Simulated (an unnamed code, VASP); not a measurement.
# TePd: VASP beside the unnamed code

Wanted: the spread between two codes on one cell, functional and k mesh. The cell comes out of the VASP series on this material, whose earlier steps may have relaxed, scaled or displaced it; both programs get it as it stands.

Calculated with the unnamed code; plane waves, with VASP 6.6.1 beside it; relaxation of cell and atoms at PBE and relaxation of cell and atoms at PBEsol, spin-orbit coupling.

## 1. Starting point

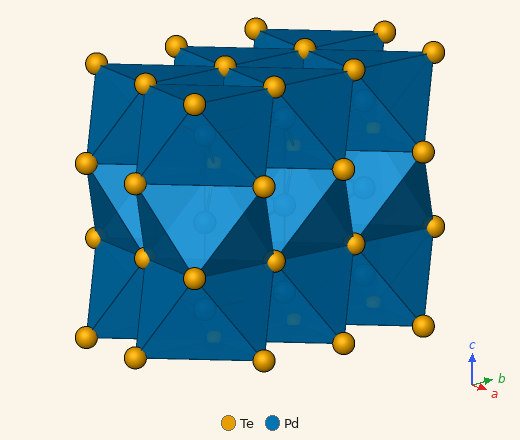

The cell as given, slightly off an axis (tellurium orange, palladium blue). 1×2×1 cells are drawn. Some periodic images of atoms are drawn too.

## 2. The unnamed code: relaxation of cell and atoms, PBE

The unnamed code runs on its default PAW (the set named soft_2) files.

The relaxed volume is the usual yardstick between codes: its relative difference is about their pressure difference at one cell divided by the bulk modulus.

input.yaml reads:

```yaml
crystal:
  lattice:
    - [4.212440475, 0.0, 0.0]
    - [-2.1062202375, 3.6480804633, 0.0]
    - [0.0, 0.0, 5.72931639]
  atoms:
    - { symbol: Te, position: [0.6666666667, 0.3333333333, 0.75] }
    - { symbol: Te, position: [0.3333333333, 0.6666666667, 0.25] }
    - { symbol: Pd, position: [0.0, 0.0, 0.5] }
    - { symbol: Pd, position: [0.0, 0.0, 0.0] }
hamiltonian:
  xc: pbe
  pseudopotentials: { kind: paw }
kpoints:
  mp_grid: { grid: [10, 10, 6] }
scf:
  occupations: { method: methfessel_paxton, width: 0.15 }
relax:
  f_tol: 0.01
  max_steps: 60
  cell: { stress_tol: 0.05 }
output:
  forces: true
  stress: true
  write_density: true
  write_potential: true
  elf: true
  volumetric_format: npy
```

On the command line:

```console
dft run input.yaml --threads 4 --pin off --max-ram 9216MiB --backend cpu --events-out ev --progress --plain --runs-dir out
```

Numbers of over 12 decimals in the logs are rounded to 6 here.

Log:

```text
Engine: dft, aarch64-unknown-linux-gnu
Pseudopotentials: kind: paw
Pseudopotential: Te, paw, valence charge 16, recommended cutoff 420 eV (normal), Te.paw
Pseudopotential: Pd, paw, valence charge 18, recommended cutoff 420 eV (normal), Pd.paw
Functional definition: PBE
  parameter kappa = 0.804
  parameter beta = 0.066725
  exchange = pbe_x(kappa = kappa, mu = beta*pi^2/3)
  correlation = pbe_c(beta = beta)
Crystal: 4 atoms, lattice volume = 88.044 Å³
Basis set: ecut = 420 eV, 1693 PW (Γ), exchange–correlation on 60×60×80 points (8 copies of the dense FFT grid, shifted against one another)
Bands: 41, of which v1, the nominal top of the filled ones, is band 34 counted from 1 (33 counted from 0)
Symmetry: 24 space group operations
Space group: P63/mmc (ITA 194), of the structure as read, at distance tolerance 4.4e-5 Å
k-points: 56 of 600
Non-local potential: Te, projectors of the file, l = 0: 2, l = 1: 2, l = 2: 2, l = 3: 2
Non-local potential: Pd, projectors of the file, l = 0: 2, l = 1: 2, l = 2: 2, l = 3: 1
PAW form: soft (Blöchl's): semilocal exchange-correlation on the pseudo side does not see the compensation charge
PAW one-centre angular grid: Te, 590 points (default); XC on 64 Gauss nodes
PAW one-centre angular grid: Pd, 590 points (default); XC on 64 Gauss nodes
Initial density: superposition of atomic densities (neutral atoms: chi_scale 0, normalization atom), corrected by the library's trained network
Initial wavefunctions: pseudopotential atomic-orbital guess
Functional: x = pbe(κ = 0.804, μ = 0.219515), c = pbe(β = 0.066725)
SCF iter   1: F=—  HF=-27907.014336 eV  |F-HF|=—  |Δ(HF+E_count)|=         —  Δρ=2.48e-3  dr2=3.60e-3  ethr=1.77e-3  ⟨swp⟩=7.1  Hψ=9351  notcnv=0
preconditioner: auto → LDOS  [insulator: Δε(μ)=0.118 eV  Ē_g=8.442 eV  σ=0.150 eV  W_gap=0.57  n_scr=22 (ndim 8)  ℏωp=22.4 eV  f_vac=0.024  D(μ)=2.61/eV (n_scr^D=22)  ε∞_Penn≈8.0  β→1.0]
SCF iter   2: F=—  HF=-27907.014950 eV  |F-HF|=—  |Δ(HF+E_count)|=   6.14e-4  S|Δr|=    0.00e0  Δρ=7.52e-4  dr2=3.19e-4  ethr=5.29e-6  ⟨swp⟩=2.3  Hψ=4569  notcnv=0
SCF iter   3: F=—  HF=-27907.014919 eV  |F-HF|=—  |Δ(HF+E_count)|=   3.08e-5  S|Δr|=    0.00e0  Δρ=3.15e-4  dr2=7.74e-5  ethr=4.69e-7  ⟨swp⟩=2.0  Hψ=4103  notcnv=0
SCF iter   4: F=—  HF=-27907.014896 eV  |F-HF|=—  |Δ(HF+E_count)|=   2.28e-5  S|Δr|=    0.00e0  Δρ=5.91e-5  dr2=3.03e-6  ethr=1.14e-7  ⟨swp⟩=2.0  Hψ=2925  notcnv=0
SCF iter   5: F=-27907.014896 eV  HF=-27907.014896 eV  |F-HF|=1.17e-8  |Δ(HF+E_count)|=   3.87e-7  S|Δr|=    0.00e0  Δρ=8.55e-6  dr2=5.67e-8  ethr=1.47e-10  ⟨swp⟩=7.5  Hψ=15102  notcnv=0
SCF 1 converged in 5 iterations: F = -27907.014896 eV  dr2 = 5.67e-8
  greatest PAW one-centre occupation: 0.999 electrons in one spin orbital (limit 2), on the Pd atom at site 2 (counted from 0), in its partial waves of l = 0
relax step   1: F+E_penalty+E_count = -27907.01489602 eV  Δ(F+E_penalty+E_count) = +0.000e0 eV  max|allowed force component| = 3.975e-18 eV/Å  Δτ_max = 0.0000 Å  P = +0.224 GPa  Ω = 88.044 Å³  (5 SCF iters, dr2 threshold 1.00e-7 eV, accepted)
[...]
relax step   2: F+E_penalty+E_count = -27907.01455236 eV  Δ(F+E_penalty+E_count) = +3.437e-4 eV  max|allowed force component| = 4.626e-18 eV/Å  Δτ_max = 0.0000 Å  P = -0.341 GPa  Ω = 88.555 Å³  energy of the carried Pulay correction = -1.516e-4 eV  (5 SCF iters, dr2 threshold 1.26e-7 eV, rejected (line search))
[...]
relax step   3: F+E_penalty+E_count = -27907.01497554 eV  Δ(F+E_penalty+E_count) = -7.952e-5 eV  max|allowed force component| = 9.902e-18 eV/Å  Δτ_max = 0.0000 Å  P = -0.002 GPa  Ω = 88.246 Å³  energy of the carried Pulay correction = -6.000e-5 eV  (7 SCF iters, accepted)
[...]
relax step   4: F+E_penalty+E_count = -27907.01502334 eV  Δ(F+E_penalty+E_count) = -4.781e-5 eV  max|allowed force component| = 9.324e-18 eV/Å  Δτ_max = 0.0000 Å  P = -0.002 GPa  Ω = 88.246 Å³  stress off target by 2.51e-3 GPa  SCF on the basis re-selected at this cell (its energy is not comparable with the rows above)  (4 SCF iters)
basis re-selected at this cell: Δ(F+E_penalty+E_count) = -4.781e-5 eV, ΔP = -0.001 GPa vs the last step (what re-selecting the basis moved, of the pressure what is left beyond the Pulay correction that the steps carried, after the strain that the cell walked since its last selection, with what the two solves' SCF thresholds leave and, on support functions, any second-order correction that the steps lacked; it is no m [...]
SCF converged after 4 iterations
Stability not checked: this state was not tested for a lower state beside it, because cold or Methfessel-Paxton smearing, or corrected tetrahedra, fill the levels in a way that the test cannot read (fill_not_monotonic; see scf.lower_state_search)
Free energy (F): -27907.015023 eV
Harris-Foulkes:  -27907.015023 eV  (|F-HF|=0.00e0)
Internal energy: -27907.012443 eV  (E = F + TS)
E sigma→0 (E₀):  -27907.014378 eV
Entropy (-TS):   -0.002580 eV (-0.645 meV/atom)
Fermi energy:    14.073039 eV
--- Per-component energies (eV) ---
  E_band       = -867.527744
  E_kinetic    = 1390.557712
  E_local      = -6710.385846  (includes V_loc(G=0)·N_el)
  E_nonlocal   = -184.624294
  E_hartree    = 3345.313223
  E_xc         = -586.182228
  E_vxc        = -631.956464  (∫ρ·V_xc dr)
  E_paw        = -16827.209865  (= ΣΔE_a)
  E_vpaw       = -1421.745289  (= ΣTr[D̂ρ^β])
  E_aug_tail   = 0.000061  (compensation charges beyond the density's cutoff)
  E_ewald      = -8334.481206
  E_smearing   = -0.002580  (= −TS)
  E_closure    = 0.000000  (closes the sum)
  Σ components = -27907.015023   (vs F -27907.015023, Δ=0.00e0)
--- Forces (eV/Å), atoms counted from 1 ---
  atom   1  Te     0.00000000     0.00000000     0.00000000
  atom   2  Te     0.00000000    -0.00000000    -0.00000000
  atom   3  Pd     0.00000000    -0.00000000     0.00000000
  atom   4  Pd     0.00000000    -0.00000000    -0.00000000
  max |Σ_I F_I| component: 1.73e-18 eV/Å
--- Stress (GPa, compression-positive) ---
       -0.002514      -0.000000       0.000000
       -0.000000      -0.002514      -0.000000
        0.000000      -0.000000      -0.001582
  P = ⅓ Tr σ = -0.0022 GPa (-0.022 kbar)
--- Band table (eV; the first three rows and the last of 56) ---
  k-point 0: bands = [... 30 lower, 13.0539, 13.0539, 13.8603, 14.5526, 15.7750, 15.7750, 16.5537, 17.1612, ... 3 higher]
  k-point 1: bands = [... 30 lower, 13.4840, 13.4840, 13.5037, 13.8935, 15.6861, 15.6861, 16.9108, 17.7290, ... 3 higher]
  k-point 2: bands = [... 30 lower, 12.7984, 12.8054, 14.2205, 14.2205, 15.4028, 15.4028, 17.7028, 18.5155, ... 3 higher]
  k-point 55: bands = [... 30 lower, 11.8561, 11.8561, 12.3282, 12.3282, 15.9929, 15.9929, 19.1080, 19.1080, ... 3 higher]
--- Relaxed structure (3 steps of the walk, 2 accepted, 1 SCFs on fresh bases) ---
  F+E_penalty+E_count = -27907.01502334 eV   max|allowed force component| = 9.324e-18 eV/Å   (the final SCF, on the basis selected at the relaxed cell)
  cell:  # Å, volume = 88.2462 Å³
    - [4.215549, 0, 0]
    - [-2.107775, 3.650773, 1.0487456133102366e-19]
    - [0, 1.647056717016677e-19, 5.733989]
  atoms:
    - { symbol: Te, position: [0.666667, 0.333333, 0.750000] }
    - { symbol: Te, position: [0.333333, 0.666667, 0.25] }
    - { symbol: Pd, position: [0, 0, 0.5] }
    - { symbol: Pd, position: [0, 0, 0] }
```

The job ended after 11 s (4 threads of Arm Neoverse V1, shared host; peak memory 0.51 GiB; 41 s of CPU time).

## 3. VASP: relaxation of cell and atoms, PBE

The same cell, functional, mesh and smearing now go to VASP, with its own data sets and cutoff.

Lines of VASP's logs that name or quote its potential files are left out.

INCAR reads:

```
SYSTEM = TePd
PREC = Accurate
ENCUT = 450
EDIFF = 1E-06
NELM = 100
ISMEAR = 1
SIGMA = 0.15
LREAL = .FALSE.
ALGO = Normal
GGA = PE
NBANDS = 22
LORBIT = 11
LWAVE = .FALSE.
LCHARG = .FALSE.
KPAR = 4
IBRION = 2
NSW = 50
ISIF = 3
EDIFFG = -0.01
```

POSCAR reads:

```
TePd
1.0
    4.2124404750      0.0000000000      0.0000000000
   -2.1062202375      3.6480804633      0.0000000000
    0.0000000000      0.0000000000      5.7293163900
Te Pd
2 2
Direct
    0.6666666667      0.3333333333      0.7500000000
    0.3333333333      0.6666666667      0.2500000000
    0.0000000000      0.0000000000      0.5000000000
    0.0000000000      0.0000000000      0.0000000000
```

KPOINTS reads:

```
Automatic mesh
0
Gamma
10 10 6
0 0 0
```

The projector-augmented-wave data sets are Te and Pd (PBE family, release 64).

On the command line:

```console
mpirun -np 4 vasp_std
```

Log:

```text
[banner, memory and clock lines left out]
running    4 mpi-ranks, on    1 nodes
 distrk:  each k-point on    1 cores,    4 groups
 distr:  one band on    1 cores,    1 groups

 POSCAR found type information on POSCAR TePd
 POSCAR found :  2 types and       4 ions
 LDA part: xc-table for (Slater+PW92), standard interpolation
 POSCAR, INCAR and KPOINTS ok, starting setup
 FFT: planning ... GRIDC
 FFT: planning ... GRID_SOFT
 FFT: planning ... GRID
 WAVECAR not read
 entering main loop
       N       E                     dE             d eps       ncg     rms          rms(c)
DAV:   1     0.158218087033E+03    0.15822E+03   -0.12729E+04  2472   0.113E+03
DAV:   2    -0.114686051338E+02   -0.16969E+03   -0.15884E+03  2834   0.241E+02
DAV:   3    -0.182274207000E+02   -0.67588E+01   -0.65643E+01  2972   0.473E+01
DAV:   4    -0.183318080401E+02   -0.10439E+00   -0.10433E+00  2946   0.632E+00
DAV:   5    -0.183336464370E+02   -0.18384E-02   -0.18383E-02  2976   0.803E-01    0.138E+01
DAV:   6    -0.181862267687E+02    0.14742E+00   -0.29852E-01  2644   0.496E+00    0.819E+00
DAV:   7    -0.181605757247E+02    0.25651E-01   -0.17050E-01  2604   0.338E+00    0.159E+00
DAV:   8    -0.181387944723E+02    0.21781E-01   -0.97563E-02  2554   0.319E+00    0.995E-01
DAV:   9    -0.181390234707E+02   -0.22900E-03   -0.40631E-03  2912   0.357E-01    0.743E-01
DAV:  10    -0.181384631621E+02    0.56031E-03   -0.54994E-03  2644   0.607E-01    0.270E-01
DAV:  11    -0.181382593332E+02    0.20383E-03   -0.32793E-04  2890   0.195E-01    0.220E-01
DAV:  12    -0.181382485491E+02    0.10784E-04   -0.71915E-05  2722   0.480E-02    0.825E-02
DAV:  13    -0.181382431365E+02    0.54126E-05   -0.72315E-06  2884   0.188E-02    0.288E-02
DAV:  14    -0.181382397122E+02    0.34243E-05   -0.71192E-06  2662   0.243E-02    0.659E-03
DAV:  15    -0.181382395878E+02    0.12435E-06   -0.10371E-06  1376   0.653E-03
   1 F= -.18138240E+02 E0= -.18137376E+02  d E =-.181382E+02
 curvature:   0.00 expect dE= 0.000E+00 dE for cont linesearch  0.000E+00
 trial: gam= 0.00000 g(F)=  0.682E-48 g(S)=  0.780E-04 ort = 0.000E+00 (trialstep = 0.100E+01)
 search vector abs. value=  0.780E-04
 bond charge predicted
       N       E                     dE             d eps       ncg     rms          rms(c)
DAV:   1    -0.181391638163E+02   -0.92410E-03   -0.14553E-02  2524   0.105E+00    0.212E-01
DAV:   2    -0.181384589834E+02    0.70483E-03   -0.47516E-03  2578   0.706E-01    0.106E-01
DAV:   3    -0.181382605491E+02    0.19843E-03   -0.44715E-04  2572   0.230E-01    0.445E-02
DAV:   4    -0.181382400007E+02    0.20548E-04   -0.52258E-05  2626   0.330E-02    0.187E-02
DAV:   5    -0.181382324092E+02    0.75915E-05   -0.18334E-05  2784   0.278E-02    0.163E-02
DAV:   6    -0.181382316477E+02    0.76148E-06   -0.13686E-06  1550   0.106E-02
   2 F= -.18138232E+02 E0= -.18137379E+02  d E =0.794016E-05
 trial-energy change:    0.000008  1 .order   -0.000007   -0.000078    0.000063
 step:   0.3970(harm=  0.5512)  dis= 0.00000  next Energy=   -18.138254 (dE=-0.145E-04)
 reached required accuracy - stopping structural energy minimisation
```

OUTCAR, selected parts (step 3):

```text
ion  position               nearest neighbor table
   1  0.667  0.333  0.750-   3 2.82   4 2.82   3 2.82   4 2.82   3 2.82   4 2.82
   2  0.333  0.667  0.250-   3 2.82   4 2.82   3 2.82   4 2.82   3 2.82   4 2.82
   3  0.000  0.000  0.500-   1 2.82   2 2.82   1 2.82   2 2.82   1 2.82   2 2.82   4 2.86   4 2.86

  LATTYP: Found a hexagonal cell.
 ALAT       =     4.2124404750
 C/A-ratio  =     1.3600943263

 Subroutine GETGRP returns: Found 24 space group operations
 (whereof 12 operations were pure point group operations)

The static configuration has the point symmetry D_3d.
 The point group associated with its full space group is D_6h.

 Found     56 irreducible k-points:

   k-points           NKPTS =     56   k-points in BZ     NKDIM =     56   number of bands    NBANDS=     22

   dimension x,y,z NGX =    30 NGY =   30 NGZ =   40
   dimension x,y,z NGXF=    60 NGYF=   60 NGZF=   80

   ENCUT  =  450.0 eV  33.07 Ry    5.75 a.u.   7.29  7.29  9.91*2*pi/ulx,y,z

   NELECT =      32.0000    total number of electrons

 k-points in reciprocal lattice and weights: Automatic mesh
   0.00000000  0.00000000  0.00000000       0.002
   0.10000000 -0.00000000  0.00000000       0.010
   0.20000000 -0.00000000  0.00000000       0.010
   0.30000000 -0.00000000  0.00000000       0.010
   0.40000000 -0.00000000  0.00000000       0.010
   0.50000000 -0.00000000  0.00000000       0.005
   0.10000000  0.10000000  0.00000000       0.010
   0.20000000  0.10000000  0.00000000       0.020
   0.30000000  0.10000000  0.00000000       0.020
[...]
0.40000000  0.20000000  0.50000000       0.010
   0.30000000  0.30000000  0.50000000       0.010

 average (electrostatic) potential at core
       1 -86.6428       2 -86.6428       3 -72.1152       4 -72.1152

 E-fermi :   8.5580

 k-point     1 :       0.0000    0.0000    0.0000
  band No.  band energies     occupation
    ...
     11       6.5678      2.00000
     12       6.5678      2.00000
     13       7.5405      2.00000
     14       7.5405      2.00000
     15       8.3511      2.06500
     16       9.0396     -0.00005
     17      10.2587     -0.00000
     18      10.2587     -0.00000
     19      11.0309     -0.00000
     20      11.6525      0.00000
    ...

 k-point     2 :       0.1000   -0.0000    0.0000
  band No.  band energies     occupation
    ...
     11       6.5487      2.00000
     12       6.5678      2.00000
     13       7.0481      2.00000
     14       7.4555      2.00000
     15       8.2956      2.03289
     16       9.1837     -0.00000
     17       9.6302     -0.00000
     18      10.2072     -0.00000
     19      11.7255      0.00000
     20      12.3044      0.00000
    ...

 k-point     3 :       0.2000   -0.0000    0.0000
  band No.  band energies     occupation
    ...
     11       6.3782      2.00000
     12       6.5111      2.00000
     13       6.5687      2.00000
     14       7.1489      2.00000
     15       8.0979      2.00013
     16       8.7681     -0.06349
     17       9.4318     -0.00000
     18      10.2298     -0.00000
     19      12.2762      0.00000
     20      13.2832      0.00000
    ...

  Total       -0.0387594     -0.0387594     -0.0360297      0.0000000      0.0000000      0.0000000
  in kB       -0.7041387     -0.7041387     -0.6545483      0.0000000      0.0000000      0.0000000
  external PRESSURE =      -0.6876086 kB  Pullay stress =       0.0000000 kB

  energy-cutoff  :      450.00
  volume of cell :       88.19
      direct lattice vectors                 reciprocal lattice vectors
     4.214746187 -0.000000000  0.000000000     0.237262211  0.136983401  0.000000000
    -2.107373094  3.650077269 -0.000000000     0.000000000  0.273966803  0.000000000
     0.000000000 -0.000000000  5.732663075     0.000000000  0.000000000  0.174438998

 POSITION                                       TOTAL-FORCE (eV/Angst)
 -----------------------------------------------------------------------------------
      2.10737      1.21669      4.29950         0.000000     -0.000000      0.000000
     -0.00000      2.43338      1.43317        -0.000000      0.000000      0.000000
      0.00000     -0.00000      2.86633         0.000000      0.000000      0.000000
      0.00000      0.00000     -0.00000         0.000000      0.000000      0.000000
 -----------------------------------------------------------------------------------
    total drift:                               -0.000000      0.000000     -0.000000

  FREE ENERGIE OF THE ION-ELECTRON SYSTEM (eV)
  ---------------------------------------------------
  free  energy   TOTEN  =       -18.1382316477 eV

  energy  without entropy=      -18.1356729621  energy(sigma->0) =      -18.13737875

 reached required accuracy - stopping structural energy minimisation

 total charge
# of ion       s       p       d       tot
------------------------------------------
    1        1.401   1.815   0.069   3.285
    2        1.401   1.815   0.069   3.285
    3        0.410   0.426   8.592   9.427
    4        0.410   0.426   8.592   9.427
--------------------------------------------------
tot          3.622   4.481  17.322  25.424

[... 3 further parts left out ...]
```

CONTCAR:

```
TePd
   1.00000000000000
     4.2147461873394088   -0.0000000000000000    0.0000000000000000
    -2.1073730936697044    3.6500772687597802   -0.0000000000000000
     0.0000000000000000   -0.0000000000000000    5.7326630748091816
  Te              Pd
     2     2
Direct
     0.6666666667000030    0.3333333332999970    0.7500000000000000
     0.3333333332999970    0.6666666667000030    0.2500000000000000
     0.0000000000000000    0.0000000000000000    0.5000000000000000
     0.0000000000000000    0.0000000000000000    0.0000000000000000
```

## 4. Comparison

Known differences besides the PAW data sets themselves: both relaxations stop at a tolerance, which leaves soft axes loose, and VASP keeps its plane-wave basis; the data sets hold 68 valence electrons in the unnamed code (default PAW (the set named soft_2) files) and 32 in VASP; the cutoff is 420 eV in the unnamed code and 450 eV in VASP; VASP leaves aspherical gradient terms in its spheres out (LASPH is not set), the unnamed code keeps them; the unnamed code adds a Pulay correction to the stress that steers its cell, VASP none. Total energies have different zeros and are not compared.

Both answers:

```tsv
quantity	unnamed code	VASP	difference
volume (Å³)	88.25	88.19	+0.06 %
edge a after relaxation, in the typed setting (Å)	4.215	4.215	+0.02 %
edge c after relaxation, in the typed setting (Å)	5.734	5.733	+0.02 %
```

The walks stopped with 0.00 GPa left in the unnamed code and -0.07 GPa in VASP; each walk ends within a tolerance, so the volume difference is uncertain by about these residues over the bulk modulus, most in soft cells.

(Continued in part 2 of 2.)

[Lines on the potential files, build, host, timing and source positions are cut from VASP's logs without a mark.]

[Logs are printed without paths, hosts, clocks, repeated set-up lines and the standing remarks that a program may print on its own settings, such as how far it seeks lower states.]

[Hosts, paths, dates, database ids (printed as entryN), source tags and the programs' standing remarks are cut or masked in the printed files.]
